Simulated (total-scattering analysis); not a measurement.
# Which pairs make the peaks of G(r)? The case of disordered 78SiO₂–22K₂O (mol %)

The sample is disordered 78SiO₂–22K₂O (mol %) at 2000 K, 801 atoms in a periodic box. The method: classical molecular dynamics, Morse and Coulomb pair potential with partial charges (Pedone, Malavasi, Menziani, Cormack and Segre, J. Phys. Chem. B 110, 11780 (2006)). The density is 2.15 g/cm³. All curves are averages over 8.0 ps. How it was made: 801 atoms placed at random at 2.28 g/cm³, melted at 4000 K for 8 ps, cooled at 150 K/ps.

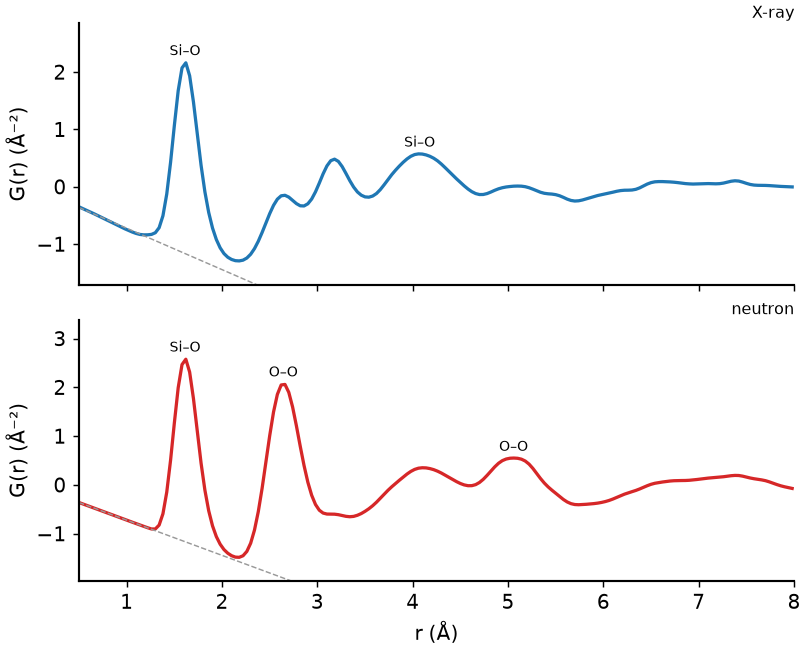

In the X-ray curve the peak at 1.61 Å comes mainly from Si–O pairs and that at 4.07 Å from Si–O pairs. In the neutron curve the peak at 1.61 Å comes mainly from Si–O pairs, that at 2.64 Å from O–O pairs and that at 5.06 Å from O–O pairs. X-rays bring out K–Si (16 % of their weight at Q = 0, 4 % for neutrons), neutrons O–O (46 % against 18 %). At small r no two atoms meet, and G(r) follows −4πρ₀r (dashed) with ρ₀ = 0.0575 atoms per Å³. Measured curves are checked by that slope. The curves include the broadening of a measurement up to Q = 30 Å⁻¹ with a Lorch window.

Values given without a source come from calculations.

The run (LAMMPS, dynamics of 36965 steps in all, K116Si209O476, 801 atoms) took 2.3 min on 1 thread of Arm Neoverse V2, shared host.
